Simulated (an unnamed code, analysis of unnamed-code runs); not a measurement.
# TlF3 (Pnma), nudged elastic band: V_F hop (2.6 Å) (q = 0)

Aim: the barrier of one jump in TlF3 (Pnma) at charge 0: V_F hop (2.6 Å). The model is a cell of 64 host atoms with 1 F taken out; F is the atom that moves.

Calculated with the unnamed code; plane-wave PAW DFT, PBEsol; nudged elastic band between two relaxed defect structures.

**1. The starting structure**

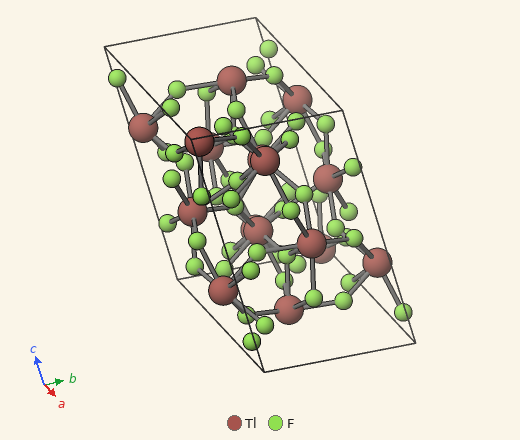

Start, viewed slightly off an axis; thallium brown, fluorine green. Bonds to atoms that aren't drawn are left out. Some periodic images of atoms are drawn too.

The cell holds 63 atoms: 16 Tl and 47 F. Cell: a = 10.414 Å, b = 10.414 Å, c = 10.414 Å, α = 111.4°, β = 94.4°, γ = 124.0°. It derives from TlF3 (space group Pnma). Nearest the centre at fractional (0.249, 0.249, 0.501): F21 at 1.32 Å, Tl1 at 1.93 Å, Tl13 at 1.94 Å, F35 at 2.52 Å, F47 at 2.53 Å, F60 at 2.61 Å, F17 at 2.64 Å, F53 at 3.29 Å.

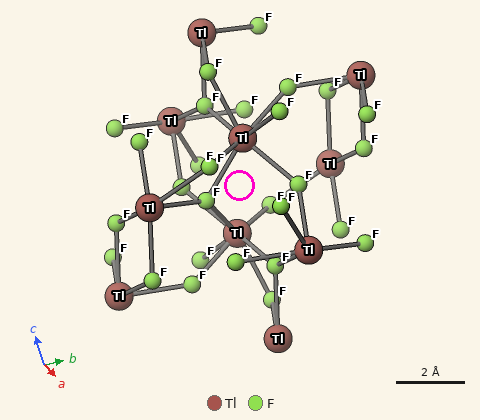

The atoms within 5 Å of the centre. A ring marks the middle of the ideal hop wherever no atom is near it.

The cell's shortest repeat is 9.8 Å.

**2. Relaxation of the start point, charge 0**

The ends come first: from an unrelaxed start the top is counted from too high an energy, and the barrier comes out too low. Small random displacements break the symmetry of the ideal sites, so that the defect can distort if it gains by it. The cell holds an odd number of electrons, so the run is spin-polarised with the moment held at 1 μB.

The input, q0_M1.start/input.yaml:

```yaml
crystal:
  lattice:
    - [-5.86865202, 7.07798335, 4.89000727]
    - [5.86865202, -7.07798335, 4.89000727]
    - [5.86865202, 7.07798335, -4.89000727]
  atoms:
    - { symbol: Tl, position: [0.35526517, 0.29462098, 0.68935581] }
    - { symbol: Tl, position: [0.35526517, 0.79462098, 0.18935581] }
    - { symbol: Tl, position: [0.85526517, 0.29462098, 0.18935581] }
    - { symbol: Tl, position: [0.85526517, 0.79462098, 0.68935581] }
    - { symbol: Tl, position: [0.35526517, 0.16590936, 0.06064419] }
    - { symbol: Tl, position: [0.35526517, 0.66590936, 0.56064419] }
    - { symbol: Tl, position: [0.85526517, 0.16590936, 0.56064419] }
    - { symbol: Tl, position: [0.85526517, 0.66590936, 0.06064419] }
    - { symbol: Tl, position: [0.14473483, 0.33409064, 0.93935581] }
    - { symbol: Tl, position: [0.14473483, 0.83409064, 0.43935581] }
    - { symbol: Tl, position: [0.64473483, 0.33409064, 0.43935581] }
    - { symbol: Tl, position: [0.64473483, 0.83409064, 0.93935581] }
    - { symbol: Tl, position: [0.14473483, 0.20537902, 0.31064419] }
    - { symbol: Tl, position: [0.14473483, 0.70537902, 0.81064419] }
    - { symbol: Tl, position: [0.64473483, 0.20537902, 0.81064419] }
    - { symbol: Tl, position: [0.64473483, 0.70537902, 0.31064419] }
    - { symbol: F, position: [0.38423689, 0.24905045, 0.29663213] }
    - { symbol: F, position: [0.38423689, 0.74905045, 0.79663213] }
    - { symbol: F, position: [0.88423689, 0.24905045, 0.79663213] }
    - { symbol: F, position: [0.88423689, 0.74905045, 0.29663213] }
    - { symbol: F, position: [0.20241832, 0.08760476, 0.45336787] }
    - { symbol: F, position: [0.20241832, 0.58760476, 0.95336787] }
    - { symbol: F, position: [0.70241832, 0.08760476, 0.95336787] }
    - { symbol: F, position: [0.70241832, 0.58760476, 0.45336787] }
    - { symbol: F, position: [0.11576311, 0.41239524, 0.36481356] }
    - { symbol: F, position: [0.11576311, 0.91239524, 0.86481356] }
    - { symbol: F, position: [0.61576311, 0.41239524, 0.86481356] }
    - { symbol: F, position: [0.61576311, 0.91239524, 0.36481356] }
    - { symbol: F, position: [0.29758168, 0.25094955, 0.88518644] }
    - { symbol: F, position: [0.29758168, 0.75094955, 0.38518644] }
    - { symbol: F, position: [0.79758168, 0.25094955, 0.38518644] }
    - { symbol: F, position: [0.79758168, 0.75094955, 0.88518644] }
    - { symbol: F, position: [0.44235664, 0.08598591, 0.89362926] }
    - { symbol: F, position: [0.44235664, 0.58598591, 0.39362926] }
    - { symbol: F, position: [0.94235664, 0.08598591, 0.39362926] }
    - { symbol: F, position: [0.94235664, 0.58598591, 0.89362926] }
    - { symbol: F, position: [0.44235664, 0.04872738, 0.35637074] }
    - { symbol: F, position: [0.44235664, 0.54872738, 0.85637074] }
    - { symbol: F, position: [0.94235664, 0.04872738, 0.85637074] }
    - { symbol: F, position: [0.94235664, 0.54872738, 0.35637074] }
    - { symbol: F, position: [0.05764336, 0.45127262, 0.64362926] }
    - { symbol: F, position: [0.05764336, 0.95127262, 0.14362926] }
    - { symbol: F, position: [0.55764336, 0.45127262, 0.14362926] }
    - { symbol: F, position: [0.55764336, 0.95127262, 0.64362926] }
    - { symbol: F, position: [0.05764336, 0.41401409, 0.10637074] }
    - { symbol: F, position: [0.05764336, 0.91401409, 0.60637074] }
    - { symbol: F, position: [0.55764336, 0.41401409, 0.60637074] }
    - { symbol: F, position: [0.55764336, 0.91401409, 0.10637074] }
    - { symbol: F, position: [0.20241832, 0.24905045, 0.11481356] }
    - { symbol: F, position: [0.20241832, 0.74905045, 0.61481356] }
    - { symbol: F, position: [0.70241832, 0.24905045, 0.61481356] }
    - { symbol: F, position: [0.70241832, 0.74905045, 0.11481356] }
    - { symbol: F, position: [0.38423689, 0.08760476, 0.63518644] }
    - { symbol: F, position: [0.38423689, 0.58760476, 0.13518644] }
    - { symbol: F, position: [0.88423689, 0.08760476, 0.13518644] }
    - { symbol: F, position: [0.88423689, 0.58760476, 0.63518644] }
    - { symbol: F, position: [0.29758168, 0.91239524, 0.04663213] }
    - { symbol: F, position: [0.79758168, 0.41239524, 0.04663213] }
    - { symbol: F, position: [0.79758168, 0.91239524, 0.54663213] }
    - { symbol: F, position: [0.11576311, 0.25094955, 0.70336787] }
    - { symbol: F, position: [0.11576311, 0.75094955, 0.20336787] }
    - { symbol: F, position: [0.61576311, 0.25094955, 0.20336787] }
    - { symbol: F, position: [0.61576311, 0.75094955, 0.70336787] }
basis:
  ecutwfc: 420
  xc_grid: 2
hamiltonian:
  xc: pbesol
kpoints:
  mp_grid: { grid: [1, 1, 1] }
magnetization:
  spin_polarized: true
  initial_magnetization: 1
  spin_locking: { lock_magnetization: hard }
scf:
  occupations: { method: fixed }
  max_iter: 80
output:
  forces: true
relax:
  f_tol: 0.015
  max_steps: 70
  random_displacement: { amplitude: 0.03, seed: 9109 }
```

Run with:

```console
> dft run input.yaml --threads 8 --pin off --max-ram 14131MiB --backend cpu --events-out ev --progress --plain --runs-dir out
```

Numbers of over 12 decimals in the logs are rounded to 6 here.

Log:

```text
[... repeated set-up lines and file paths are left out, and long positions are rounded to six places ...]
The last accepted step is kept in <dir> (removed where the run ends without a failure and the disk answers)
Engine: dft, aarch64-unknown-linux-gnu
Pseudopotentials: kind: paw
Pseudopotential: Tl, paw, valence charge 13, recommended cutoff 420 eV (normal), Tl.paw
Pseudopotential: F, paw, valence charge 7, recommended cutoff 420 eV (normal), F.paw
Functional definition: PBEsol
  exchange = pbesol_x
  correlation = pbesol_c
Crystal: 63 atoms, lattice volume = 812.489 Å³
Basis set: ecut = 420 eV, 15917 PW (Γ), exchange–correlation on 144×144×144 points (8 copies of the dense FFT grid, shifted against one another)
Bands: 332, of which v1, the nominal top of the filled ones, is band 269 counted from 1 (268 counted from 0)
Symmetry: 1 space group operations
k-points: 1
Non-local potential: Tl, projectors of the file, l = 0: 2, l = 1: 2, l = 2: 2, l = 3: 1
Non-local potential: F, projectors of the file, l = 0: 2, l = 1: 2, l = 2: 1
PAW form: soft (Blöchl's): semilocal exchange-correlation on the pseudo side does not see the compensation charge
PAW frozen core: Tl, regenerated for the run's functional, and the local potential with it (the file was generated under x = pbe(κ = 0.804, μ = 0.219515), c = pbe(β = 0.066725))
PAW frozen core: F, regenerated for the run's functional, and the local potential with it (the file was generated under x = pbe(κ = 0.804, μ = 0.219515), c = pbe(β = 0.066725))
PAW one-centre angular grid: Tl, 590 points (default); XC on 64 Gauss nodes
PAW one-centre angular grid: F, 110 points (default); XC on 64 Gauss nodes
Initial density: superposition of atomic densities (chi_scale 0.1, normalization cell, long waves kept (reshape's long-wave potential 0.33 eV rms))
Starting moments: Σ|m| = 1 μB on 63 of 63 sites
Initial wavefunctions: pseudopotential atomic-orbital guess
Functional: x = pbesol(κ = 0.804, μ = 0.123457), c = pbesol(β = 0.046)
SCF iter   1: F=—  HF=-218378.548944 eV  |F-HF|=—  |Δ(HF+E_count)|=         —  Δρ=7.34e-2 (↑7.20e-2 ↓7.34e-2)  dr2=1.44e2  dr2_m=1.73e-1  M=1.000 μB ∫|m|=1.073 μB  β_m=0.30  ethr=3.10e-3  ⟨swp⟩=5.0  Hψ=1962  notcnv=0  defer=122
preconditioner: auto → Resta (q_TF=auto, 2.546 Å⁻¹)  ε∞=4.3  [insulator: Δε(μ)=0.019 eV  Ē_g=16.589 eV  n_scr=214 (ndim 8)  ℏωp=30.2 eV  f_vac=0.030  ε∞_Penn≈4.3]
spin=Collinear: Resta preconditioning applied to the charge; magnetization (m = ρ↑ − ρ↓) channel mixes plain (no charge-response kernel on spin).
SCF iter   2: F=—  HF=-218345.138717 eV  |F-HF|=—  |Δ(HF+E_count)|=    3.34e1  Δρ=3.35e-2 (↑3.26e-2 ↓3.35e-2)  dr2=3.34e1  dr2_m=3.20e-2  M=1.000 μB ∫|m|=1.042 μB  β_m=0.41  ethr=3.10e-3  ⟨swp⟩=3.0  Hψ=1501  notcnv=0  defer=123
SCF iter   3: F=—  HF=-218333.948619 eV  |F-HF|=—  |Δ(HF+E_count)|=    1.12e1  Δρ=1.18e-2 (↑1.14e-2 ↓1.18e-2)  dr2=4.60e0  dr2_m=3.48e-3  M=1.000 μB ∫|m|=1.068 μB  β_m=0.54  ethr=3.10e-3  ⟨swp⟩=2.5  Hψ=1172  notcnv=0  defer=123
SCF iter   4: F=—  HF=-218331.723933 eV  |F-HF|=—  |Δ(HF+E_count)|=    2.22e0  Δρ=5.39e-3 (↑5.18e-3 ↓5.39e-3)  dr2=7.68e-1  dr2_m=5.74e-4  M=1.000 μB ∫|m|=1.090 μB  β_m=0.50  ethr=8.57e-4  ⟨swp⟩=3.0  Hψ=1043  notcnv=0  defer=123
SCF iter   5: F=—  HF=-218331.489405 eV  |F-HF|=—  |Δ(HF+E_count)|=   2.35e-1  Δρ=1.47e-3 (↑1.47e-3 ↓1.45e-3)  dr2=7.66e-2  dr2_m=1.07e-4  M=1.000 μB ∫|m|=1.098 μB  β_m=0.72  ethr=1.43e-4  ⟨swp⟩=2.0  Hψ=1175  notcnv=0  defer=123
SCF iter   6: F=—  HF=-218331.500598 eV  |F-HF|=—  |Δ(HF+E_count)|=   1.12e-2  Δρ=9.56e-4 (↑8.82e-4 ↓9.56e-4)  dr2=2.23e-2  dr2_m=1.21e-4  M=1.000 μB ∫|m|=1.104 μB  β_m=0.70  ethr=1.43e-5  ⟨swp⟩=3.0  Hψ=1009  notcnv=0  defer=123
SCF iter   7: F=—  HF=-218331.500227 eV  |F-HF|=—  |Δ(HF+E_count)|=   3.71e-4  Δρ=4.92e-4 (↑4.36e-4 ↓4.92e-4)  dr2=5.53e-3  dr2_m=7.07e-5  M=1.000 μB ∫|m|=1.105 μB  β_m=0.67  ethr=4.15e-6  ⟨swp⟩=2.0  Hψ=1070  notcnv=0  defer=123
SCF iter   8: F=—  HF=-218331.502101 eV  |F-HF|=—  |Δ(HF+E_count)|=   1.87e-3  Δρ=1.28e-4 (↑9.78e-5 ↓1.28e-4)  dr2=4.26e-4  dr2_m=1.47e-5  M=1.000 μB ∫|m|=1.104 μB  β_m=0.80  ethr=1.03e-6  ⟨swp⟩=2.0  Hψ=1068  notcnv=0  defer=123
SCF iter   9: F=—  HF=-218331.502558 eV  |F-HF|=—  |Δ(HF+E_count)|=   4.57e-4  Δρ=9.99e-5 (↑9.84e-5 ↓9.99e-5)  dr2=2.24e-4  dr2_m=4.17e-7  M=1.000 μB ∫|m|=1.103 μB  β_m=0.68  ethr=7.93e-8  ⟨swp⟩=2.0  Hψ=1085  notcnv=0  defer=123
SCF iter  10: F=—  HF=-218331.502554 eV  |F-HF|=—  |Δ(HF+E_count)|=   4.08e-6  Δρ=2.32e-5 (↑2.26e-5 ↓2.32e-5)  dr2=1.54e-5  dr2_m=4.47e-8  M=1.000 μB ∫|m|=1.103 μB  β_m=0.76  ethr=4.17e-8  ⟨swp⟩=2.0  Hψ=1084  notcnv=0  defer=123
SCF iter  11: F=-218331.502572 eV  HF=-218331.502572 eV  |F-HF|=6.48e-8  |Δ(HF+E_count)|=   1.74e-5  Δρ=1.23e-5 (↑1.18e-5 ↓1.23e-5)  dr2=3.65e-6  dr2_m=9.07e-9  M=1.000 μB ∫|m|=1.103 μB  ethr=1.05e-9  ⟨swp⟩=3.0  Hψ=1746  notcnv=0
SCF 1 converged in 11 iterations: F = -218331.502572 eV  dr2 = 3.65e-6
  greatest PAW one-centre occupation: 0.978 electrons in one spin orbital (limit 2), on the Tl atom at site 4 (counted from 0), in its partial waves of l = 2
relax step   1: F+E_penalty+E_count = -218331.50257156 eV  Δ(F+E_penalty+E_count) = +0.000e0 eV  max|allowed force component| = 1.256e0 eV/Å  Δτ_max = 0.0000 Å  (11 SCF iters, dr2 threshold 5.63e-6 eV, accepted)
[... the SCF cycles and remarks between the steps are left out from here to the last step ...]
relax step   2: F+E_penalty+E_count = -218332.35468493 eV  Δ(F+E_penalty+E_count) = -8.521e-1 eV  max|allowed force component| = 5.405e-1 eV/Å  Δτ_max = 0.1948 Å  (7 SCF iters, dr2 threshold 9.86e-5 eV, accepted)
relax step   3: F+E_penalty+E_count = -218332.54824676 eV  Δ(F+E_penalty+E_count) = -1.936e-1 eV  max|allowed force component| = 2.365e-1 eV/Å  Δτ_max = 0.2000 Å  (7 SCF iters, dr2 threshold 1.83e-5 eV, accepted)
relax step   4: F+E_penalty+E_count = -218332.61210279 eV  Δ(F+E_penalty+E_count) = -6.386e-2 eV  max|allowed force component| = 7.338e-2 eV/Å  Δτ_max = 0.2000 Å  (7 SCF iters, dr2 threshold 1.04e-5 eV, accepted)
relax step   5: F+E_penalty+E_count = -218332.62388110 eV  Δ(F+E_penalty+E_count) = -1.178e-2 eV  max|allowed force component| = 1.352e-2 eV/Å  Δτ_max = 0.1619 Å  (9 SCF iters, dr2 threshold 5.19e-7 eV, accepted)
relax step   6: F+E_penalty+E_count = -218332.62388112 eV  Δ(F+E_penalty+E_count) = -2.066e-8 eV  max|allowed force component| = 1.350e-2 eV/Å  Δτ_max = 0.0000 Å  (2 SCF iters, accepted)
SCF iter   1: F=—  HF=-218332.624508 eV  |F-HF|=—  |Δ(HF+E_count)|=         —  Δρ=7.42e-4 (↑7.27e-4 ↓7.42e-4)  dr2=5.58e-3  dr2_m=8.74e-6  M=1.000 μB ∫|m|=1.117 μB  β_m=0.30  ethr=1.29e-5  ⟨swp⟩=4.0  Hψ=1327  notcnv=0  defer=123
SCF iter   2: F=—  HF=-218332.623298 eV  |F-HF|=—  |Δ(HF+E_count)|=   1.21e-3  Δρ=4.86e-4 (↑4.77e-4 ↓4.86e-4)  dr2=2.29e-3  dr2_m=4.30e-6  M=1.000 μB ∫|m|=1.117 μB  β_m=0.56  ethr=1.04e-6  ⟨swp⟩=1.0  Hψ=718  notcnv=0  defer=118
SCF iter   3: F=—  HF=-218332.622616 eV  |F-HF|=—  |Δ(HF+E_count)|=   6.82e-4  Δρ=6.23e-5 (↑6.09e-5 ↓6.23e-5)  dr2=4.63e-5  dr2_m=1.38e-7  M=1.000 μB ∫|m|=1.117 μB  β_m=0.60  ethr=4.27e-7  ⟨swp⟩=2.0  Hψ=1096  notcnv=0  defer=109
SCF iter   4: F=—  HF=-218332.624271 eV  |F-HF|=—  |Δ(HF+E_count)|=   1.66e-3  Δρ=2.92e-5 (↑2.88e-5 ↓2.92e-5)  dr2=1.20e-5  dr2_m=2.90e-8  M=1.000 μB ∫|m|=1.117 μB  β_m=0.67  ethr=8.62e-9  ⟨swp⟩=2.0  Hψ=1094  notcnv=0  defer=107
SCF iter   5: F=—  HF=-218332.624274 eV  |F-HF|=—  |Δ(HF+E_count)|=   2.19e-6  Δρ=5.87e-6 (↑5.84e-6 ↓5.87e-6)  dr2=8.37e-7  dr2_m=7.70e-10  M=1.000 μB ∫|m|=1.117 μB  β_m=0.67  ethr=2.23e-9  ⟨swp⟩=2.0  Hψ=1092  notcnv=0  defer=107
SCF iter   6: F=—  HF=-218332.624274 eV  |F-HF|=—  |Δ(HF+E_count)|=   1.09e-7  Δρ=2.97e-6 (↑2.85e-6 ↓2.97e-6)  dr2=2.70e-7  dr2_m=2.34e-10  M=1.000 μB ∫|m|=1.117 μB  β_m=0.75  ethr=1.86e-11  ⟨swp⟩=3.0  Hψ=1746  notcnv=0
SCF iter   7: F=—  HF=-218332.624274 eV  |F-HF|=—  |Δ(HF+E_count)|=   9.67e-8  Δρ=2.07e-6 (↑2.04e-6 ↓2.07e-6)  dr2=1.12e-7  dr2_m=4.93e-11  M=1.000 μB ∫|m|=1.117 μB  β_m=0.70  ethr=1.86e-11  ⟨swp⟩=3.0  Hψ=1744  notcnv=0
SCF iter   8: F=-218332.624274 eV  HF=-218332.624274 eV  |F-HF|=6.02e-9  |Δ(HF+E_count)|=   2.30e-8  Δρ=5.75e-7 (↑5.57e-7 ↓5.75e-7)  dr2=8.35e-9  dr2_m=5.24e-12  M=1.000 μB ∫|m|=1.117 μB  ethr=1.86e-11  ⟨swp⟩=3.0  Hψ=1490  notcnv=0
SCF 7 converged in 8 iterations: F = -218332.624274 eV  dr2 = 8.35e-9
relax step   7: F+E_penalty+E_count = -218332.62427378 eV  Δ(F+E_penalty+E_count) = -3.927e-4 eV  max|allowed force component| = 1.076e-2 eV/Å  Δτ_max = 0.0338 Å  (8 SCF iters, accepted)
SCF converged after 8 iterations
Stability checked in part: among states of this total moment the steps that led to this state did not find it unstable. No probe was made; neither looks for a lower state of another moment (fixed_total_moment; see scf.lower_state_search)
Magnetization: 1.0000 μB (269.0000 up, 268.0000 down)
Absolute magnetization: 1.0619 μB (∫|ρ↑−ρ↓|, with the PAW one-centre terms)
Spin contamination: 0.0001 ħ² per cell (⟨S²⟩ above its minimum at these occupations)
Per-site moments (μB) at R_I (Å): [(0.010042, 0.888640), (0.011224, 0.882329), (0.010215, 0.885439), [... 60 left out ...]
Free energy (F): -218332.624274 eV
Harris-Foulkes:  -218332.624274 eV  (|F-HF|=6.02e-9)
Internal energy: -218332.624274 eV  (E = F + TS)
E sigma→0 (E₀):  -218332.624274 eV
Fermi energy:    5.455463 (↑ 5.455463, ↓ 4.208858) eV
--- Per-component energies (eV) ---
  E_band       = -1362.389492
  E_kinetic    = 15129.001089
  E_local      = -39294.350217  (includes V_loc(G=0)·N_el)
  E_nonlocal   = 8624.724719
  E_hartree    = 14442.776594
  E_xc         = -7244.368579
  E_vxc        = -6911.309953  (∫ρ·V_xc dr)
  E_paw        = -169592.668055  (= ΣΔE_a)
  E_vpaw       = -7796.104020  (= ΣTr[D̂ρ^β])
  E_aug_tail   = 0.095280  (compensation charges beyond the density's cutoff)
  E_ewald      = -40400.442148
  E_core_change = 2.607045  (= ΣΔE_core)
  E_smearing   = -0.000000  (= −TS)
  E_closure    = 0.000000  (closes the sum)
  Σ components = -218332.624274   (vs F -218332.624274, Δ=0.00e0)
--- Forces (eV/Å), atoms counted from 1 ---
  atom   1  Tl     0.01076530     0.00331229     0.00723398
  atom   2  Tl    -0.00513235    -0.00168505    -0.00262438
  [... 10 atoms left out ...]
  atom  13  Tl    -0.01056941    -0.01074800     0.00478910
  [... 3 atoms left out ...]
  atom  17  F      0.00249898     0.00157506    -0.00076978
  [... 3 atoms left out ...]
  atom  21  F     -0.00285791     0.00612225    -0.00247229
  [... 3 atoms left out ...]
  atom  25  F      0.00194443     0.00370483     0.00293286
  [... 9 atoms left out ...]
  atom  35  F     -0.00057156    -0.00000990    -0.00144917
  [... 2 atoms left out ...]
  atom  38  F     -0.00128362    -0.00233722    -0.00197445
  [... 8 atoms left out ...]
  atom  47  F     -0.00117650    -0.00286407    -0.00020186
  [... 5 atoms left out ...]
  atom  53  F     -0.00173397     0.00132896    -0.00195751
  [... 6 atoms left out ...]
  atom  60  F      0.00013442    -0.00260123     0.00160147
  [... 3 atoms left out ...]
  max |Σ_I F_I| component: 1.33e-4 eV/Å
--- Relaxed structure (7 steps of the walk, 7 accepted, 0 SCFs on fresh bases) ---
  F+E_penalty+E_count = -218332.62427378 eV   max|allowed force component| = 1.076e-2 eV/Å
  atoms:
    - { symbol: Tl, position: [0.349716, 0.280126, 0.698131] }
    - { symbol: Tl, position: [0.360543, 0.799809, 0.190399] }
    [... 10 atoms left out ...]
    - { symbol: Tl, position: [0.129780, 0.178066, 0.294883] }
    [... 3 atoms left out ...]
    - { symbol: F, position: [0.379467, 0.247989, 0.296193] }
    [... 3 atoms left out ...]
    - { symbol: F, position: [0.203405, 0.103352, 0.455768] }
    [... 3 atoms left out ...]
    - { symbol: F, position: [0.158771, 0.411156, 0.426223] }
    [... 9 atoms left out ...]
    - { symbol: F, position: [0.935356, 0.075666, 0.389509] }
    [... 2 atoms left out ...]
    - { symbol: F, position: [0.436083, 0.543632, 0.844362] }
    [... 8 atoms left out ...]
    - { symbol: F, position: [0.532641, 0.409409, 0.600157] }
    [... 5 atoms left out ...]
    - { symbol: F, position: [0.383773, 0.078702, 0.625203] }
    [... 6 atoms left out ...]
    - { symbol: F, position: [0.118068, 0.252855, 0.705316] }
    [... 3 atoms left out ...]
```

Run time: 40 s. Hardware: 8 threads of Arm Neoverse V2, shared host; peak memory 1.7 GiB.

Relaxation path:

```csv
step,energy less that of the first step (eV),largest force component (eV/Å)
1,0.0000,1.2560
2,-0.8521,0.5405
3,-1.0457,0.2365
4,-1.1095,0.0734
5,-1.1213,0.0135
6,-1.1213,0.0135
7,-1.1217,0.0108
```

The atoms that moved most (Å, from the sites as typed, ahead of the random displacement, the mean shift of all atoms taken out):

```csv
atom,dx,dy,dz,length
F25,0.102,0.745,-0.093,0.758
F44,-0.063,-0.011,0.234,0.242
Tl6,0.078,-0.039,0.220,0.237
F47,0.084,-0.191,-0.111,0.236
Tl13,-0.164,-0.027,-0.126,0.209
F45,0.072,0.147,-0.114,0.199
F42,-0.198,-0.010,0.008,0.198
Tl1,0.000,0.123,-0.137,0.184
```

Neighbours of F21 at the end:

```csv
atom,distance (Å)
Tl1,2.229
Tl13,2.329
Tl10,2.466
F35,2.648
F53,2.659
F46,2.741
F17,2.756
F47,2.770
```

Numbers from this step:

```
free energy                                                                                       : -218332.6243 eV
total moment                                                                                      : 1 μB
integral of the absolute spin density                                                             : 1.062 μB
spin contamination                                                                                : 1.25e-4
largest move from the ideal geometry of this structure, a common shift of the far atoms taken out : 0.7696 Å
```

The relaxation gained 1.122 eV and ended with a largest force component of 0.011 eV/Å.

(Part 1 of 5 ends here.)

[Logs are printed without paths, hosts, clocks, repeated set-up lines and the standing remarks that a program may print on its own settings, such as how far it seeks lower states.]

[Hosts, paths, dates, database ids (printed as entryN), source tags and the programs' standing remarks are cut or masked in the printed files.]
